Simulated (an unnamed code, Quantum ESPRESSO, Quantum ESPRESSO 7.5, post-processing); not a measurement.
# Au(111), 5 layers: capacitance across a vacuum gap

How does the Fermi level of Au(111), 5 layers move as charge is added against a counter-electrode?

Main program and level: Quantum ESPRESSO 7.5; plane-wave DFT, PBE, GBRV ultrasoft pseudopotentials (geometry by the unnamed code with PAW datasets; geometry under PBE).

The experiments to compare with:

“Properties of real metallic surfaces: Effects of density functional semilocality and van der Waals nonlocality” (2017, arxiv:1702.08515) quotes from earlier work for Au (clean (111) face, which reconstructs): work function (clean (111) face, which reconstructs) 5.33 eV.

Report form: the programs' logs are mostly left out.

## 1. The starting structure

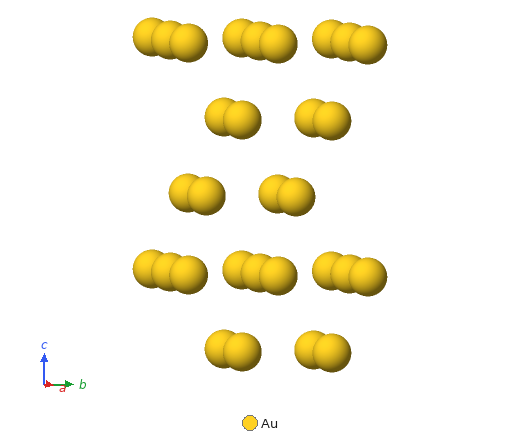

The cell as given, from the side, with the c axis up (gold yellow). 2×2×1 cells are drawn. Some periodic images of atoms are drawn too.

The cell holds 5 atoms: 5 Au. Its edges and angles: a = 2.885 Å, b = 2.885 Å, c = 24.422 Å, α = 90.0°, β = 90.0°, γ = 60.0°. It derives from Au. Vacuum lies along c.

## 2. Relaxation with the unnamed code

A relaxation in the unnamed code fixes the structure of this slab for the runs on it.

Contents of input.yaml:

```yaml
crystal:
  lattice:
    - [2.8849956672, 0.0, 0.0]
    - [1.4424978336, 2.4984795376, 0.0]
    - [0.0, 0.0, 24.4223563932]
  atoms:
    - { symbol: Au, position: [0.6666666667, 0.6666666667, 0.3070956741] }
    - { symbol: Au, position: [0.0, 0.0, 0.4035478371] }
    - { symbol: Au, position: [0.3333333333, 0.3333333333, 0.5] }
    - { symbol: Au, position: [0.6666666667, 0.6666666667, 0.5964521629] }
    - { symbol: Au, position: [0.0, 0.0, 0.6929043259] }
kpoints:
  mp_grid: { grid: [12, 12, 1] }
hamiltonian:
  xc: pbe
scf:
  occupations: { method: fermi_dirac, width: 0.1 }
  convergence: { dr2_threshold: 1.0e-08 }
efield:
  axis: 3
  dipole_correction: true
  ramp_position: 0.97
  ramp_width: 0.04
relax:
  f_tol: 0.01
  constraints: [{ sites: [0, 1, 2] }]
output:
  write_potential: true
  write_density: true
  volumetric_format: npy
```

The run is started by

```sh
$ dft run input.yaml --threads 4 --pin off --max-ram 8192MiB --backend cpu --events-out ev --progress --plain --runs-dir out
```

Run time: 16 s. Hardware: 4 threads of Arm Neoverse V2, shared host; peak memory 0.63 GiB.

Relaxation path:

| step | energy less that of the first step (eV) | largest force component (eV/Å) |
| --- | --- | --- |
| 1 | 0.0000 | 0.5053 |
| 2 | -0.0473 | 0.2018 |
| 3 | -0.0530 | 0.0355 |
| 4 | -0.0532 | 0.0017 |

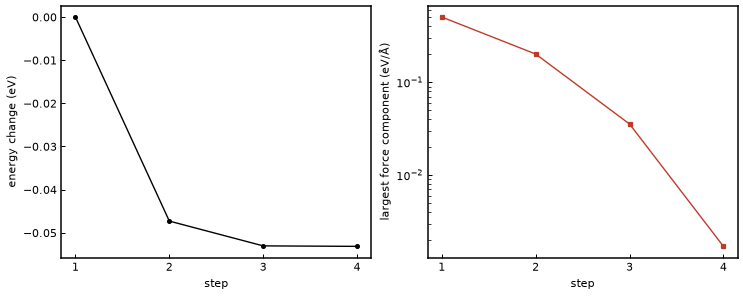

Energy and largest force along the relaxation.

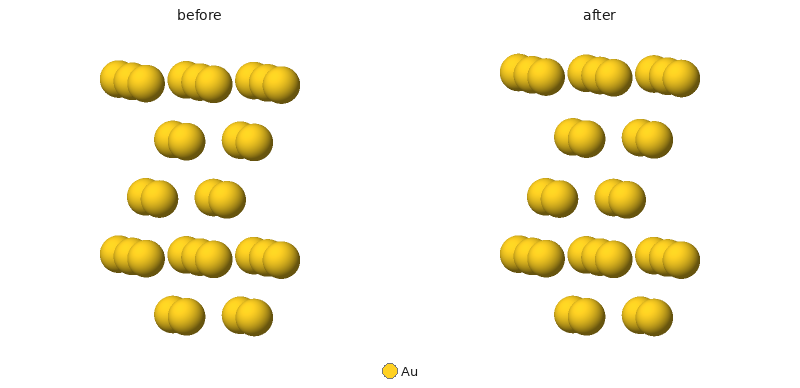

Before and after, at one scale.

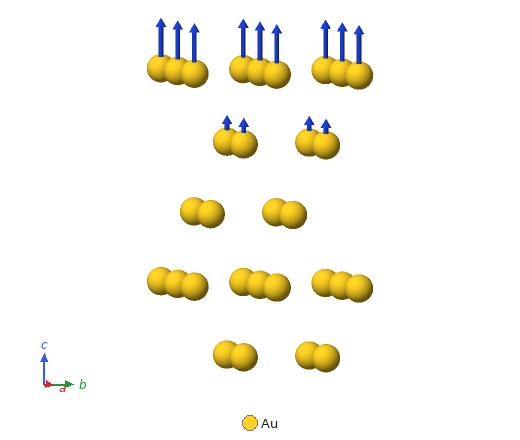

Displacements in the relaxation, exaggerated; the longest in the cell stands for 0.26 Å. 2×2×1 cells are drawn. Some periodic images of atoms are drawn too.

The atoms that moved most (Å):

| atom | dx | dy | dz | length |
| --- | --- | --- | --- | --- |
| Au5 | 0.000 | 0.000 | 0.265 | 0.265 |
| Au4 | 0.000 | 0.000 | 0.103 | 0.103 |

Final coordinates:

```cif
data_structure
_symmetry_space_group_name_H-M 'P 1'
_symmetry_Int_Tables_number 1
_cell_length_a 2.8850
_cell_length_b 2.8850
_cell_length_c 24.4224
_cell_angle_alpha 90.000
_cell_angle_beta 90.000
_cell_angle_gamma 60.000
_cell_volume 176.04
loop_
_atom_site_label
_atom_site_type_symbol
_atom_site_fract_x
_atom_site_fract_y
_atom_site_fract_z
_atom_site_occupancy
Au1 Au 0.66667 0.66667 0.30710 1
Au2 Au 0.00000 0.00000 0.40355 1
Au3 Au 0.33333 0.33333 0.50000 1
Au4 Au 0.66667 0.66667 0.60068 1
Au5 Au 0.00000 0.00000 0.70374 1
```

The relaxation lowers the energy by 11 meV an atom. Held were the atoms numbered 1, 2 and 3; the forces quoted are those on the free ones.

Read from the output:

* free energy: -65746.0055 eV
* energy at zero smearing: -65745.9765 eV
* smearing term TS: 0.05810 eV
* Fermi energy: 7.211 eV
* symmetry operations: 6
* work function of the upper face: 5.306 eV
* work function of the lower face: 5.193 eV
* dipole along the normal: -0.004508 e·Å

## 3. Ground state: charge -0.0216 e

ESM with bc3 puts vacuum below and a metal electrode at the cell's upper end, z = c/2, which holds the counter charge and sets the zero of potential. tot_charge counts missing electrons, so a negative value adds electrons. The energies and forces that the log prints for charged cells are not used here.

Level of this step: plane-wave DFT, PBE, GBRV ultrasoft pseudopotentials (Quantum ESPRESSO 7.5).

Contents of q0.in:

```
&control
  prefix = 'q0'
  outdir = './out'
  pseudo_dir = './pseudo'
  calculation = 'scf'
  tprnfor = .true.
/
&system
  ibrav = 0
  nat = 5
  ntyp = 1
  ecutwfc = 40
  ecutrho = 200
  occupations = 'smearing'
  smearing = 'mv'
  degauss = 0.02
  assume_isolated = 'esm'
  esm_bc = 'bc3'
  tot_charge = -0.0216
/
&electrons
  conv_thr = 1e-08
  mixing_beta = 0.4
  electron_maxstep = 120
  mixing_mode = 'local-TF'
/
ATOMIC_SPECIES
  Au  196.9666  au_pbe_v1.uspp.F.UPF
CELL_PARAMETERS angstrom
  2.88499566719813 0.00000000000000 0.00000000000000
  1.44249783359907 2.49847953760162 0.00000000000000
  0.00000000000000 0.00000000000000 24.42235639320000
ATOMIC_POSITIONS crystal
  Au  0.666666666667 0.666666666667 -0.136902046916
  Au  0.000000000000 0.000000000000 -0.040449883916
  Au  0.333333333333 0.333333333333 0.056002278984
  Au  0.666666666667 0.666666666667 0.156679391927
  Au  -0.000000000000 -0.000000000000 0.259740316562
K_POINTS automatic
  12 12 1 0 0 0
```

The run is started by

```sh
$ OMP_NUM_THREADS=1 mpirun -n 4 pw.x -nk 4 -in q0.in > q0.out
```

Read from the output:

```
Fermi energy                                                   : -2.986 eV
vacuum line at the lower end of the cell, over the Fermi level : 5.212 eV
slope of the potential above                                   : -0.5399 eV/Å
vacuum line at the upper end of the cell, over the Fermi level : 2.987 eV
```

The potential energy, planar mean oscillates, so the rows of the table below give means over windows of 1.24 Å about each position, cut where the curve ends. Its maxima inside the range that stand out by 2 % of the span (Å: eV): -3.4: -1.82, -2.1: 0.440, -1.0: -2.17, 0.2: 0.370, 1.4: -2.06, 2.6: 1.10, 3.8: -2.08, 5.1: 1.58, 6.3: -1.65, 8.5: 4.80. Its minima: -3.7: -2.49, -2.9: -2.65, -1.5: -3.00, -0.6: -2.99, 0.9: -2.90, 1.8: -2.88, 3.4: -2.85, 4.3: -2.84, 5.9: -2.43, 6.8: -2.32.

Electrostatic potential energy of an electron; zero at the Fermi level. Potential energy, planar mean against z; means over each step:

| z (Å) | potential energy, planar mean (eV) |
| --- | --- |
| -11.59 | 5.21 |
| -10.35 | 5.21 |
| -9.11 | 5.21 |
| -7.87 | 5.21 |
| -6.63 | 5.20 |
| -5.39 | 4.87 |
| -4.15 | 0.0289 |
| -2.91 | -1.80 |
| -1.67 | -1.61 |
| -0.43 | -1.85 |
| 0.81 | -1.78 |
| 2.05 | -1.33 |
| 3.29 | -1.67 |
| 4.53 | -1.14 |
| 5.77 | -1.17 |
| 7.01 | -0.455 |
| 8.25 | 4.55 |
| 9.49 | 4.43 |
| 10.73 | 3.79 |
| 11.97 | 3.25 |

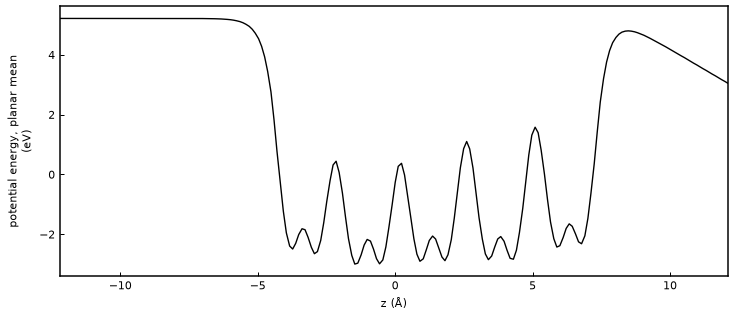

Potential energy, planar mean against z.

The run needed 26 iterations to bring the estimated error under 1e-08 Ry.

Inside the slab this potential holds the local part of the pseudopotentials, which can be repulsive at the nuclei; only its value in the vacuum has a meaning of its own.

Gauss's law asks for a slope of 180.95 q/A = -0.542 eV/Å in the gap; the run gives -0.540.

## 4. SCF with pw.x: charge -0.0108 e

The charge is stepped; where the run before has converged, its density is the start.

q1.in is the input of step 3 with these lines changed:

```diff
@@ -1,3 +1,3 @@
 &control
-  prefix = 'q0'
+  prefix = 'q1'
   outdir = './out'
@@ -18,3 +18,3 @@
   esm_bc = 'bc3'
-  tot_charge = -0.0216
+  tot_charge = -0.0108
 /
@@ -25,2 +25,3 @@
   mixing_mode = 'local-TF'
+  startingpot = 'file'
 /
```

The run is started by

```sh
$ cp -r out/q0.save out/q1.save
$ OMP_NUM_THREADS=1 mpirun -n 4 pw.x -nk 4 -in q1.in > q1.out
```

Read from the output:

```
Fermi energy                                                   : -4.154 eV
vacuum line at the lower end of the cell, over the Fermi level : 5.220 eV
slope of the potential above                                   : -0.2699 eV/Å
vacuum line at the upper end of the cell, over the Fermi level : 4.155 eV
```

The electrode's potential over the Fermi level goes from 2.987 to 4.155 eV, the far face's from 5.212 to 5.220 eV.

## 5. Ground state

q2.in is the input of step 4 with these lines changed:

```diff
@@ -1,3 +1,3 @@
 &control
-  prefix = 'q1'
+  prefix = 'q2'
   outdir = './out'
@@ -18,3 +18,3 @@
   esm_bc = 'bc3'
-  tot_charge = -0.0108
+  tot_charge = 0.0
 /
```

The run is started by

```sh
$ cp -r out/q1.save out/q2.save
$ OMP_NUM_THREADS=1 mpirun -n 4 pw.x -nk 4 -in q2.in > q2.out
```

Read from the output:

```
Fermi energy                                                   : -5.338 eV
vacuum line at the lower end of the cell, over the Fermi level : 5.217 eV
slope of the potential above                                   : 1.49e-4 eV/Å
vacuum line at the upper end of the cell, over the Fermi level : 5.338 eV
```

The run needed 26 iterations to bring the estimated error under 1e-08 Ry.

The electrode's potential over the Fermi level goes from 4.155 to 5.338 eV, the far face's from 5.220 to 5.217 eV.

## 6. SCF with pw.x: charge 0.0108 e

q3.in is the input of step 5 with these lines changed:

```diff
@@ -1,3 +1,3 @@
 &control
-  prefix = 'q2'
+  prefix = 'q3'
   outdir = './out'
@@ -18,3 +18,3 @@
   esm_bc = 'bc3'
-  tot_charge = 0.0
+  tot_charge = 0.0108
 /
```

The run is started by

```sh
$ cp -r out/q2.save out/q3.save
$ OMP_NUM_THREADS=1 mpirun -n 4 pw.x -nk 4 -in q3.in > q3.out
```

Numbers from this step:

| Item | Value |
| --- | --- |
| Fermi energy | -6.533 eV |
| vacuum line at the lower end of the cell, over the Fermi level | 5.219 eV |
| slope of the potential above | 0.2703 eV/Å |
| vacuum line at the upper end of the cell, over the Fermi level | 6.532 eV |

The electrode's potential over the Fermi level goes from 5.338 to 6.532 eV, the far face's from 5.217 to 5.219 eV.

## 7. Self-consistent run: charge 0.0216 e

q4.in is the input of step 6 with these lines changed:

```diff
@@ -1,3 +1,3 @@
 &control
-  prefix = 'q3'
+  prefix = 'q4'
   outdir = './out'
@@ -18,3 +18,3 @@
   esm_bc = 'bc3'
-  tot_charge = 0.0108
+  tot_charge = 0.0216
 /
```

The run is started by

```sh
$ cp -r out/q3.save out/q4.save
$ OMP_NUM_THREADS=1 mpirun -n 4 pw.x -nk 4 -in q4.in > q4.out
```

Numbers from this step:

| Property | Result |
| --- | --- |
| Fermi energy | -7.741 eV |
| vacuum line at the lower end of the cell, over the Fermi level | 5.224 eV |
| slope of the potential above | 0.5404 eV/Å |
| vacuum line at the upper end of the cell, over the Fermi level | 7.740 eV |

The electrode's potential over the Fermi level goes from 6.532 to 7.740 eV, the far face's from 5.219 to 5.224 eV.

## 8. SCF with pw.x: charge 0.0432 e

q5.in is the input of step 7 with these lines changed:

```diff
@@ -1,3 +1,3 @@
 &control
-  prefix = 'q4'
+  prefix = 'q5'
   outdir = './out'
@@ -18,3 +18,3 @@
   esm_bc = 'bc3'
-  tot_charge = 0.0216
+  tot_charge = 0.0432
 /
```

The run is started by

```sh
$ cp -r out/q4.save out/q5.save
$ OMP_NUM_THREADS=1 mpirun -n 4 pw.x -nk 4 -in q5.in > q5.out
```

Numbers from this step:

```
Fermi energy                                                   : -10.18 eV
vacuum line at the lower end of the cell, over the Fermi level : 5.228 eV
slope of the potential above                                   : 1.081 eV/Å
vacuum line at the upper end of the cell, over the Fermi level : 10.18 eV
```

The electrode's potential over the Fermi level goes from 7.740 to 10.178 eV, the far face's from 5.224 to 5.228 eV.

Gauss's law asks for a slope of 180.95 q/A = 1.084 eV/Å in the gap; the run gives 1.081.

Each curve counts from the Fermi level of its own run.

The potential energy (potential at -0.0216 e) oscillates, so the rows of the table below give means over windows of 1.24 Å about each position, cut where the curve ends. Its maxima inside the range that stand out by 2 % of the span (Å: eV): -3.4: -1.82, -2.1: 0.440, -1.0: -2.17, 0.2: 0.370, 1.4: -2.06, 2.6: 1.10, 3.8: -2.08, 5.1: 1.58, 6.3: -1.65, 8.5: 4.80. Its minima: -3.7: -2.49, -2.9: -2.65, -1.5: -3.00, -0.6: -2.99, 0.9: -2.90, 1.8: -2.88, 3.4: -2.85, 4.3: -2.84, 5.9: -2.43, 6.8: -2.32.

The runs together. Table of potential energy by z; means over each step:

| z (Å) | potential at -0.0216 e (eV) | potential at -0.0108 e (eV) | potential at 0 e (eV) | potential at 0.0108 e (eV) | potential at 0.0216 e (eV) | potential at 0.0432 e (eV) |
| --- | --- | --- | --- | --- | --- | --- |
| -11.59 | 5.21 | 5.22 | 5.22 | 5.22 | 5.22 | 5.23 |
| -10.35 | 5.21 | 5.22 | 5.22 | 5.22 | 5.22 | 5.23 |
| -9.11 | 5.21 | 5.22 | 5.22 | 5.22 | 5.22 | 5.23 |
| -7.87 | 5.21 | 5.22 | 5.22 | 5.22 | 5.22 | 5.23 |
| -6.63 | 5.20 | 5.21 | 5.21 | 5.21 | 5.21 | 5.22 |
| -5.39 | 4.87 | 4.88 | 4.88 | 4.88 | 4.88 | 4.89 |
| -4.15 | 0.0289 | 0.0373 | 0.0342 | 0.0350 | 0.0382 | 0.0391 |
| -2.91 | -1.80 | -1.79 | -1.79 | -1.79 | -1.79 | -1.79 |
| -1.67 | -1.61 | -1.61 | -1.61 | -1.61 | -1.61 | -1.61 |
| -0.43 | -1.85 | -1.84 | -1.84 | -1.84 | -1.84 | -1.85 |
| 0.81 | -1.78 | -1.78 | -1.78 | -1.78 | -1.78 | -1.79 |
| 2.05 | -1.33 | -1.33 | -1.33 | -1.34 | -1.34 | -1.34 |
| 3.29 | -1.67 | -1.67 | -1.67 | -1.67 | -1.67 | -1.67 |
| 4.53 | -1.14 | -1.13 | -1.13 | -1.13 | -1.13 | -1.12 |
| 5.77 | -1.17 | -1.16 | -1.15 | -1.14 | -1.13 | -1.11 |
| 7.01 | -0.455 | -0.441 | -0.428 | -0.414 | -0.398 | -0.366 |
| 8.25 | 4.55 | 4.69 | 4.84 | 5.00 | 5.17 | 5.51 |
| 9.49 | 4.43 | 4.87 | 5.32 | 5.78 | 6.26 | 7.22 |
| 10.73 | 3.79 | 4.55 | 5.34 | 6.13 | 6.94 | 8.57 |
| 11.97 | 3.25 | 4.29 | 5.34 | 6.40 | 7.48 | 9.65 |

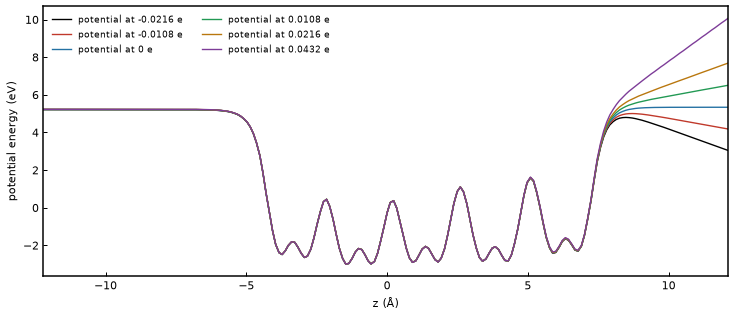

Potential energy, plotted against z.

## 9. Potential against charge, and the capacitance

Read from the output:

| Quantity | Value |
| --- | --- |
| mean capacitance (straight-line fit) | 2.002 μF/cm² |
| effective gap ε₀/C | 4.423 Å |

Electrode's potential less the Fermi level against charge of the slab:

| charge of the slab (1e13 e/cm²) | electrode's potential less the Fermi level (eV) |
| --- | --- |
| -3.00 | 2.99 |
| -1.50 | 4.15 |
| 0.00 | 5.34 |
| 1.50 | 6.53 |
| 3.00 | 7.74 |
| 5.99 | 10.2 |

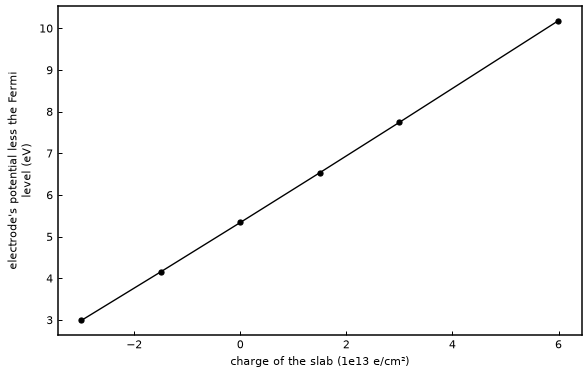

Electrode's potential less the Fermi level, plotted against charge of the slab.

The differential capacitance by charge of the slab:

| charge of the slab (1e13 e/cm²) | differential capacitance (μF/cm²) |
| --- | --- |
| -2.25 | 2.06 |
| -0.75 | 2.03 |
| 0.75 | 2.01 |
| 2.25 | 1.99 |
| 4.49 | 1.97 |

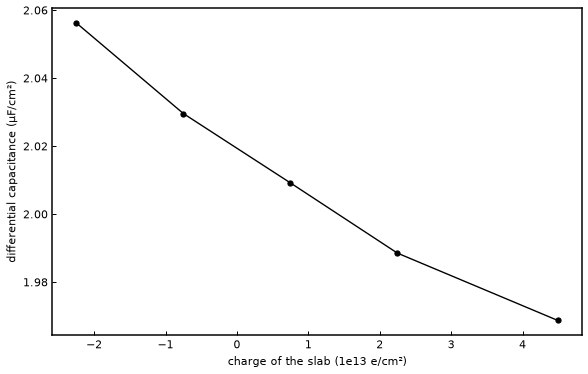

Differential capacitance, plotted against charge of the slab.

## 10. Self-consistent run: constant Fermi level -4.0 eV

GC-SCF turns the question round: the Fermi level is set (gcscf_mu, against the electrode) and the charge is found.

mu0.in is the input of step 8 with these lines changed:

```diff
@@ -1,3 +1,3 @@
 &control
-  prefix = 'q5'
+  prefix = 'mu0'
   outdir = './out'
@@ -18,10 +18,14 @@
   esm_bc = 'bc3'
-  tot_charge = 0.0432
+  lgcscf = .true.
+  gcscf_mu = -4.0
+  gcscf_conv_thr = 0.001
 /
 &electrons
-  conv_thr = 1e-08
-  mixing_beta = 0.4
-  electron_maxstep = 120
-  mixing_mode = 'local-TF'
-  startingpot = 'file'
+  conv_thr = 1e-09
+  mixing_beta = 0.2
+  electron_maxstep = 160
+  mixing_mode = 'TF'
+  diagonalization = 'rmm-davidson'
+  diago_rmm_conv = .false.
+  diago_full_acc = .true.
 /
```

The run is started by

```sh
$ OMP_NUM_THREADS=1 mpirun -n 4 pw.x -nk 4 -in mu0.in > mu0.out
```

Read from the output:

```
Fermi energy                                                   : -4.000 eV
charge found by GC-SCF                                         : -0.01220 e
vacuum line at the lower end of the cell, over the Fermi level : 5.203 eV
slope of the potential above                                   : -0.3048 eV/Å
vacuum line at the upper end of the cell, over the Fermi level : 4.001 eV
```

The potential energy, planar mean oscillates, so the rows of the table below give means over windows of 1.24 Å about each position, cut where the curve ends. Its maxima inside the range that stand out by 2 % of the span (Å: eV): -3.4: -1.82, -2.1: 0.432, -1.0: -2.18, 0.2: 0.363, 1.4: -2.07, 2.6: 1.09, 3.8: -2.08, 5.1: 1.58, 6.3: -1.65, 8.7: 4.97. Its minima: -3.7: -2.50, -2.9: -2.66, -1.5: -3.01, -0.6: -3.00, 0.9: -2.91, 1.8: -2.89, 3.4: -2.85, 4.3: -2.84, 5.9: -2.42, 6.8: -2.31.

Electrostatic potential energy of an electron; zero at the Fermi level. Potential energy, planar mean against z; means over each step:

| z (Å) | potential energy, planar mean (eV) |
| --- | --- |
| -11.59 | 5.20 |
| -10.35 | 5.20 |
| -9.11 | 5.20 |
| -7.87 | 5.20 |
| -6.63 | 5.19 |
| -5.39 | 4.86 |
| -4.15 | 0.0204 |
| -2.91 | -1.81 |
| -1.67 | -1.62 |
| -0.43 | -1.85 |
| 0.81 | -1.79 |
| 2.05 | -1.34 |
| 3.29 | -1.68 |
| 4.53 | -1.14 |
| 5.77 | -1.17 |
| 7.01 | -0.446 |
| 8.25 | 4.67 |
| 9.49 | 4.81 |
| 10.73 | 4.45 |
| 11.97 | 4.15 |

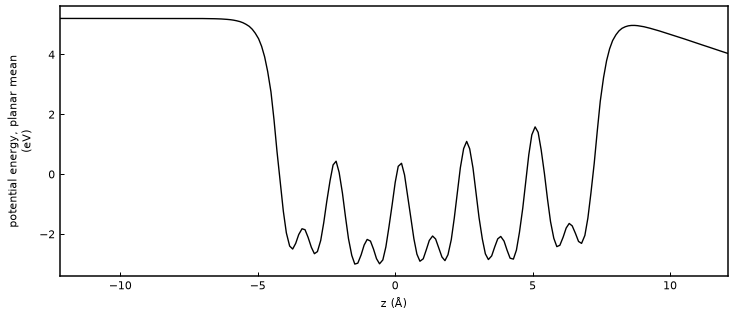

Potential energy, planar mean against z.

Gauss's law asks for a slope of 180.95 q/A = -0.306 eV/Å in the gap; the run gives -0.305.

## 11. SCF with pw.x: constant Fermi level -6.0 eV

mu1.in is the input of step 10 with these lines changed:

```diff
@@ -1,3 +1,3 @@
 &control
-  prefix = 'mu0'
+  prefix = 'mu1'
   outdir = './out'
@@ -19,3 +19,3 @@
   lgcscf = .true.
-  gcscf_mu = -4.0
+  gcscf_mu = -6.0
   gcscf_conv_thr = 0.001
```

The run is started by

```sh
$ OMP_NUM_THREADS=1 mpirun -n 4 pw.x -nk 4 -in mu1.in > mu1.out
```

Numbers from this step:

| Quantity | Value |
| --- | --- |
| Fermi energy | -6.000 eV |
| charge found by GC-SCF | 0.006002 e |
| vacuum line at the lower end of the cell, over the Fermi level | 5.213 eV |
| slope of the potential above | 0.1503 eV/Å |
| vacuum line at the upper end of the cell, over the Fermi level | 6.000 eV |

Gauss's law asks for a slope of 180.95 q/A = 0.151 eV/Å in the gap; the run gives 0.150.

[end of part 1 of 2]

[Logs are printed without paths, hosts, clocks, repeated set-up lines and the standing remarks that a program may print on its own settings, such as how far it seeks lower states.]

[Hosts, paths, dates, database ids (printed as entryN), source tags and the programs' standing remarks are cut or masked in the printed files.]

[Maps of the electrostatic potential energy from the unnamed code leave out the sawtooth potential of an applied field or a dipole correction, so their vacuum need not be flat; planar profiles and work functions include it.]
